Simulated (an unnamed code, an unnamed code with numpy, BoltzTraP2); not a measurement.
# Band extrema and thermoelectric coefficients of Ga2O3, part 2 of 3

How do electrons and holes move in Ga2O3? Find the band edges, their curvature and the transport coefficients against doping.

unnamed code; DFT PBEsol, scalar-relativistic, plane waves, PAW.

So far. Step 4 (Bands over the whole zone): The path shows an indirect gap of 2.30 eV (valence top between M2 and D, conduction bottom at Γ). The least direct gap is 2.33 eV. Step 7 (Curvature at the band edges): The refined gap is 2.303 eV, 4 meV under the value on the ground-state mesh, which misses an extremum.

## 8. Transport from the interpolated bands

Boltzmann transport with one relaxation time: doping only moves the chemical potential, and τ drops out of the Seebeck and Hall coefficients.

This step: DFT PBEsol, scalar-relativistic, plane waves, PAW (unnamed code with numpy post-processing).

Numbers from this step:

| Item | Value |
| --- | --- |
| hole density-of-states mass at 300 K | 7.44 m_e, all valleys |
| electron density-of-states mass at 300 K | 0.241 m_e, all valleys; rough where light |
| gap used | 2.303 eV |

Rigid bands, constant relaxation time; rows that the mesh does not resolve are left out. Transport, by row, the first 40 of 42 rows:

| T (K) | doping (cm^-3, + holes) | mu - E_VBM (eV) | S x (uV/K) | S y (uV/K) | S z (uV/K) | sigma/tau x (1/(Ω m s)) | sigma/tau y (1/(Ω m s)) | sigma/tau z (1/(Ω m s)) | kappa_e/tau x (W/(m K s)) | kappa_e/tau y (W/(m K s)) | kappa_e/tau z (W/(m K s)) | S² sigma/tau x (W/(m K² s)) | S² sigma/tau y (W/(m K² s)) | S² sigma/tau z (W/(m K² s)) | R_H, B along z (cm³/C) | Lorenz number (1e-8 V²/K²) | conductivity mass (m_e) | minority/majority carriers | mean S with tau ~ 1/DOS (uV/K) |
| --- | --- | --- | --- | --- | --- | --- | --- | --- | --- | --- | --- | --- | --- | --- | --- | --- | --- | --- | --- |
| 300 | -1.00e21 | 3.407 | -9.8 | -10.1 | -9.8 | 6.38e19 | 6.59e19 | 6.43e19 | 4.66e14 | 4.72e14 | 4.70e14 | 6.18e9 | 6.75e9 | 6.15e9 | -0.00619 | 2.42 | 0.436 | 3.00e-58 | -0.8 |
| 300 | -3.00e20 | 2.879 | -18.1 | -19.1 | -19.4 | 2.51e19 | 2.56e19 | 2.64e19 | 1.83e14 | 1.76e14 | 1.97e14 | 8.28e9 | 9.32e9 | 9.97e9 | -0.0206 | 2.4 | 0.329 | 7.40e-49 | -6.6 |
| 300 | -1.00e20 | 2.601 | -35.2 | -36.2 | -33.7 | 9.82e18 | 9.37e18 | 1.03e19 | 6.99e13 | 6.91e13 | 7.33e13 | 1.21e10 | 1.23e10 | 1.16e10 | -0.0627 | 2.4 | 0.287 | 1.00e-43 | -18.7 |
| 300 | -3.00e19 | 2.44 | -74.1 | -74.6 | -75.4 | 3.22e18 | 3.10e18 | 3.29e18 | 2.16e13 | 2.08e13 | 2.25e13 | 1.77e10 | 1.72e10 | 1.87e10 | -0.208 | 2.25 | 0.264 | 1.70e-40 | -48 |
| 300 | 1.00e17 | 0.2206 | 951.8 | 940.5 | 974.9 | 8.96e14 | 4.67e14 | 1.29e15 | 4.22e9 | 2.30e9 | 5.72e9 | 8.11e8 | 4.13e8 | 1.23e9 | 67.3 | 1.54 | 3.18 | 3.10e-34 | 899.4 |
| 300 | 1.00e18 | 0.1611 | 753.4 | 742.1 | 776.5 | 8.96e15 | 4.67e15 | 1.29e16 | 4.22e10 | 2.30e10 | 5.72e10 | 5.08e9 | 2.57e9 | 7.80e9 | 6.73 | 1.54 | 3.18 | 3.10e-36 | 701 |
| 300 | 3.00e18 | 0.1327 | 658.7 | 647.5 | 681.8 | 2.69e16 | 1.40e16 | 3.88e16 | 1.27e11 | 6.90e10 | 1.72e11 | 1.17e10 | 5.87e9 | 1.80e10 | 2.24 | 1.54 | 3.18 | 3.40e-37 | 606.4 |
| 300 | 1.00e19 | 0.1015 | 555.1 | 543.9 | 578 | 8.95e16 | 4.66e16 | 1.29e17 | 4.22e11 | 2.30e11 | 5.72e11 | 2.76e10 | 1.38e10 | 4.32e10 | 0.673 | 1.54 | 3.18 | 3.10e-38 | 502.9 |
| 300 | 3.00e19 | 0.0728 | 460.8 | 449.9 | 483.4 | 2.68e17 | 1.39e17 | 3.89e17 | 1.27e12 | 6.88e11 | 1.72e12 | 5.69e10 | 2.82e10 | 9.09e10 | 0.224 | 1.54 | 3.18 | 3.40e-39 | 408.9 |
| 300 | 1.00e20 | 0.0407 | 358.2 | 348.1 | 379.7 | 8.89e17 | 4.58e17 | 1.30e18 | 4.20e12 | 2.27e12 | 5.74e12 | 1.14e11 | 5.56e10 | 1.88e11 | 0.0675 | 1.54 | 3.19 | 2.90e-40 | 307.6 |
| 300 | 3.00e20 | 0.0096 | 266.7 | 258.7 | 285.3 | 2.63e18 | 1.33e18 | 3.94e18 | 1.25e13 | 6.62e12 | 1.74e13 | 1.87e11 | 8.89e10 | 3.21e11 | 0.0227 | 1.54 | 3.21 | 2.90e-41 | 219.1 |
| 300 | 1.00e21 | -0.0301 | 172.8 | 169.1 | 183.8 | 8.26e18 | 4.03e18 | 1.31e19 | 4.01e13 | 2.03e13 | 5.89e13 | 2.46e11 | 1.15e11 | 4.44e11 | 0.00702 | 1.56 | 3.33 | 1.90e-42 | 132.9 |
| 600 | -3.00e20 | 2.873 | -36 | -37.5 | -35.8 | 2.50e19 | 2.49e19 | 2.65e19 | 3.56e14 | 3.55e14 | 3.75e14 | 3.25e10 | 3.51e10 | 3.40e10 | -0.0208 | 2.37 | 0.332 | 4.20e-24 | -14.5 |
| 600 | -1.00e20 | 2.593 | -69.5 | -70.6 | -70.6 | 9.68e18 | 9.37e18 | 1.01e19 | 1.30e14 | 1.27e14 | 1.36e14 | 4.67e10 | 4.67e10 | 5.05e10 | -0.0625 | 2.25 | 0.29 | 2.90e-21 | -40.2 |
| 600 | -3.00e19 | 2.423 | -133.2 | -133.4 | -134.7 | 3.14e18 | 3.02e18 | 3.24e18 | 3.85e13 | 3.73e13 | 3.99e13 | 5.57e10 | 5.38e10 | 5.87e10 | -0.208 | 2.05 | 0.27 | 2.50e-19 | -93.9 |
| 600 | -1.00e19 | 2.33 | -211.5 | -211.6 | -212.9 | 1.08e18 | 1.04e18 | 1.10e18 | 1.24e13 | 1.20e13 | 1.29e13 | 4.82e10 | 4.65e10 | 5.01e10 | -0.626 | 1.93 | 0.262 | 4.60e-18 | -166.5 |
| 600 | -3.00e18 | 2.254 | -308.7 | -308.8 | -310 | 3.28e17 | 3.16e17 | 3.35e17 | 3.66e12 | 3.54e12 | 3.79e12 | 3.12e10 | 3.01e10 | 3.22e10 | -2.09 | 1.87 | 0.259 | 6.70e-17 | -260.6 |
| 600 | -1.00e18 | 2.193 | -401.4 | -401.5 | -402.6 | 1.10e17 | 1.06e17 | 1.12e17 | 1.21e12 | 1.17e12 | 1.26e12 | 1.77e10 | 1.70e10 | 1.82e10 | -6.26 | 1.85 | 0.258 | 6.50e-16 | -352.3 |
| 600 | -1.00e17 | 2.072 | -598.9 | -599 | -600.2 | 1.10e16 | 1.06e16 | 1.12e16 | 1.21e11 | 1.17e11 | 1.25e11 | 3.94e9 | 3.79e9 | 4.04e9 | -62.6 | 1.85 | 0.258 | 6.70e-14 | -549.3 |
| 600 | 1.00e17 | 0.5041 | 1023 | 1026 | 1030 | 6.85e14 | 3.36e14 | 1.09e15 | 4.41e9 | 2.67e9 | 6.69e9 | 7.17e8 | 3.54e8 | 1.16e9 | 79.4 | 1.08 | 4 | 6.80e-14 | 1013 |
| 600 | 1.00e18 | 0.385 | 824.6 | 827.2 | 831.1 | 6.85e15 | 3.36e15 | 1.09e16 | 4.41e10 | 2.67e10 | 6.69e10 | 4.66e9 | 2.30e9 | 7.55e9 | 7.94 | 1.08 | 4 | 6.80e-16 | 815 |
| 600 | 3.00e18 | 0.3282 | 730 | 732.6 | 736.4 | 2.05e16 | 1.01e16 | 3.28e16 | 1.32e11 | 8.01e10 | 2.01e11 | 1.09e10 | 5.41e9 | 1.78e10 | 2.65 | 1.08 | 4 | 7.50e-17 | 720.3 |
| 600 | 1.00e19 | 0.2659 | 626.2 | 628.9 | 632.6 | 6.84e16 | 3.36e16 | 1.09e17 | 4.40e11 | 2.67e11 | 6.69e11 | 2.68e10 | 1.33e10 | 4.38e10 | 0.794 | 1.09 | 4 | 6.80e-18 | 616.7 |
| 600 | 3.00e19 | 0.2089 | 531.6 | 534.3 | 538 | 2.05e17 | 1.01e17 | 3.28e17 | 1.32e12 | 8.01e11 | 2.01e12 | 5.80e10 | 2.87e10 | 9.49e10 | 0.265 | 1.09 | 4 | 7.50e-19 | 522.3 |
| 600 | 1.00e20 | 0.1461 | 428 | 430.9 | 434.2 | 6.81e17 | 3.34e17 | 1.09e18 | 4.39e12 | 2.66e12 | 6.69e12 | 1.25e11 | 6.20e10 | 2.06e11 | 0.0796 | 1.09 | 4.02 | 6.60e-20 | 419.4 |
| 600 | 3.00e20 | 0.0875 | 333.8 | 337.2 | 339.4 | 2.02e18 | 9.89e17 | 3.25e18 | 1.31e13 | 7.95e12 | 2.01e13 | 2.25e11 | 1.12e11 | 3.74e11 | 0.0267 | 1.09 | 4.05 | 7.10e-21 | 327.2 |
| 600 | 1.00e21 | 0.019 | 231.4 | 236.3 | 235.4 | 6.50e18 | 3.16e18 | 1.06e19 | 4.29e13 | 2.62e13 | 6.68e13 | 3.48e11 | 1.76e11 | 5.85e11 | 0.00815 | 1.12 | 4.18 | 5.70e-22 | 231.4 |
| 900 | -3.00e20 | 2.865 | -54 | -55.9 | -53.3 | 2.47e19 | 2.47e19 | 2.61e19 | 5.13e14 | 5.12e14 | 5.35e14 | 7.21e10 | 7.72e10 | 7.43e10 | -0.0209 | 2.3 | 0.336 | 9.30e-16 | -23.2 |
| 900 | -1.00e20 | 2.579 | -100.1 | -101.9 | -101.4 | 9.48e18 | 9.21e18 | 9.93e18 | 1.81e14 | 1.78e14 | 1.89e14 | 9.50e10 | 9.56e10 | 1.02e11 | -0.0627 | 2.12 | 0.295 | 1.10e-13 | -62 |
| 900 | -3.00e19 | 2.394 | -177 | -178 | -178.7 | 3.04e18 | 2.94e18 | 3.15e18 | 5.33e13 | 5.22e13 | 5.55e13 | 9.54e10 | 9.31e10 | 1.01e11 | -0.209 | 1.96 | 0.278 | 4.00e-12 | -131.4 |
| 900 | -1.00e19 | 2.279 | -262 | -262.7 | -263.7 | 1.04e18 | 1.00e18 | 1.07e18 | 1.75e13 | 1.71e13 | 1.82e13 | 7.13e10 | 6.92e10 | 7.46e10 | -0.627 | 1.88 | 0.272 | 5.30e-11 | -212.8 |
| 900 | -3.00e18 | 2.175 | -362.1 | -362.7 | -363.8 | 3.14e17 | 3.03e17 | 3.24e17 | 5.20e12 | 5.08e12 | 5.41e12 | 4.12e10 | 3.99e10 | 4.29e10 | -2.09 | 1.85 | 0.269 | 6.80e-10 | -311.3 |
| 900 | -1.00e18 | 2.087 | -455.6 | -456.3 | -457.4 | 1.05e17 | 1.01e17 | 1.08e17 | 1.73e12 | 1.69e12 | 1.80e12 | 2.18e10 | 2.11e10 | 2.26e10 | -6.27 | 1.84 | 0.269 | 6.40e-9 | -404.4 |
| 900 | -1.00e17 | 1.907 | -653.6 | -654.2 | -655.3 | 1.05e16 | 1.02e16 | 1.08e16 | 1.72e11 | 1.68e11 | 1.80e11 | 4.50e9 | 4.34e9 | 4.65e9 | -62.7 | 1.84 | 0.268 | 6.50e-7 | -602.1 |
| 900 | 1.00e17 | 0.8017 | 1051 | 1067 | 1053 | 5.73e14 | 2.90e14 | 9.32e14 | 5.03e9 | 3.73e9 | 7.53e9 | 6.33e8 | 3.30e8 | 1.03e9 | 83.5 | 1.01 | 4.71 | 6.50e-7 | 1054 |
| 900 | 1.00e18 | 0.6231 | 852.8 | 868.2 | 854.8 | 5.73e15 | 2.90e15 | 9.32e15 | 4.97e10 | 3.68e10 | 7.48e10 | 4.17e9 | 2.19e9 | 6.81e9 | 8.36 | 0.998 | 4.71 | 6.50e-9 | 860.6 |
| 900 | 3.00e18 | 0.5379 | 758.1 | 773.6 | 760.1 | 1.72e16 | 8.71e15 | 2.80e16 | 1.49e11 | 1.10e11 | 2.24e11 | 9.88e9 | 5.21e9 | 1.61e10 | 2.79 | 0.998 | 4.71 | 7.20e-10 | 766 |
| 900 | 1.00e19 | 0.4445 | 654.4 | 669.8 | 656.3 | 5.73e16 | 2.90e16 | 9.32e16 | 4.97e11 | 3.68e11 | 7.48e11 | 2.45e10 | 1.30e10 | 4.01e10 | 0.836 | 0.999 | 4.71 | 6.50e-11 | 662.2 |
| 900 | 3.00e19 | 0.3591 | 559.7 | 575.2 | 561.6 | 1.72e17 | 8.71e16 | 2.79e17 | 1.49e12 | 1.10e12 | 2.24e12 | 5.38e10 | 2.88e10 | 8.81e10 | 0.279 | 1 | 4.71 | 7.20e-12 | 567.7 |
| 900 | 1.00e20 | 0.2651 | 455.9 | 471.6 | 457.8 | 5.71e17 | 2.90e17 | 9.29e17 | 4.98e12 | 3.68e12 | 7.49e12 | 1.19e11 | 6.44e10 | 1.95e11 | 0.0837 | 1 | 4.73 | 6.40e-13 | 464.2 |

Mean of the diagonal. The Seebeck coefficient by p-type doping:

| p-type doping (cm^-3) | 300 K (μV/K) | 600 K (μV/K) | 900 K (μV/K) |
| --- | --- | --- | --- |
| 1.0e17 | 956 | 1026 | 1057 |
| 1.0e18 | 757 | 828 | 859 |
| 3.0e18 | 663 | 733 | 764 |
| 1.0e19 | 559 | 629 | 660 |
| 3.0e19 | 465 | 535 | 566 |
| 1.0e20 | 362 | 431 | 462 |
| 3.0e20 | 270 | 337 | 367 |
| 1.0e21 | 175 | 234 | 263 |

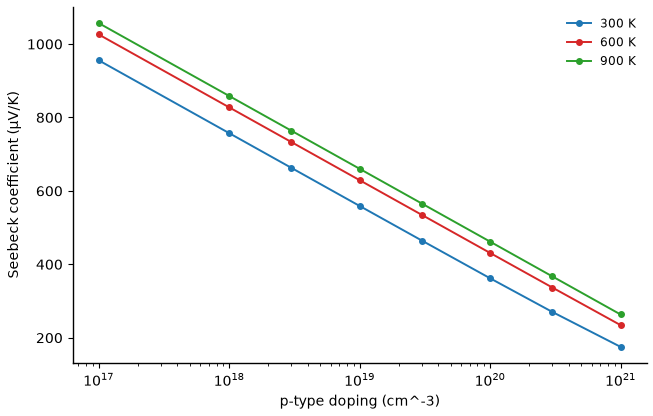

Seebeck coefficient against p-type doping.

The density of states has structure finer than the step of the table below, so its rows give means over 0.25 eV, whole bins alone (the curve runs from -1.5 to 3.8 eV). Peaks (eV: height): -1.400: 8.67, -0.920: 10.9, -0.740: 13.0, -0.540: 11.4, -0.100: 11.0.

Density of states against energy, zero at the valence-band maximum; means over each step:

| energy (eV) | density of states (states/eV/cell) |
| --- | --- |
| -1.25 | 7.72 |
| -1.00 | 9.63 |
| -0.75 | 10.5 |
| -0.50 | 8.19 |
| -0.25 | 4.20 |
| 0.00 | 2.63 |
| 0.25 | 0 |
| 0.50 | 0 |
| 0.75 | 0 |
| 1.00 | 0 |
| 1.25 | 0 |
| 1.50 | 0 |
| 1.75 | 0 |
| 2.00 | 0 |
| 2.25 | 0.00460 |
| 2.50 | 0.0423 |
| 2.75 | 0.0764 |
| 3.00 | 0.113 |
| 3.25 | 0.157 |
| 3.50 | 0.209 |

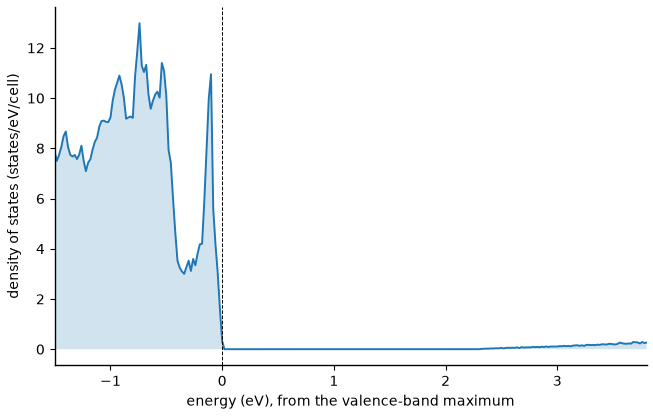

Density of states against energy.

Settings: bands on 12×12×8 points, 1744 star functions (5 a point), sums on 81×81×42; no shift of the gap.

The thermal density-of-states mass of electrons, 0.24 mₑ, agrees with 0.23 mₑ from the curvature and the valley count.

## 9. The same bands in BoltzTraP2

BoltzTraP2 reads the same dense bands, as an independent check.

This step: DFT PBEsol, scalar-relativistic, plane waves, PAW; rigid bands, constant relaxation time (BoltzTraP2 26.3.1).

Started as:

```
$ btp2 -vv -n 4 interpolate -m 5 -e -0.11 -E 0.11 boltztrap.boltztrap
$ btp2 -vv -n 4 integrate interpolation.bt2 300:1000:300
```

Elapsed: 5.1 s, on 4 threads of Arm Neoverse V1, shared host; peak memory 1.1 GiB; 5 s of CPU time.

[end of part 2 of 3]

[Launcher and loader lines and one remark on files are left out of these logs.]

[Logs are printed without paths, hosts, clocks, repeated set-up lines and the standing remarks that a program may print on its own settings, such as how far it seeks lower states.]

[Hosts, paths, dates, database ids (printed as entryN), source tags and the programs' standing remarks are cut or masked in the printed files.]
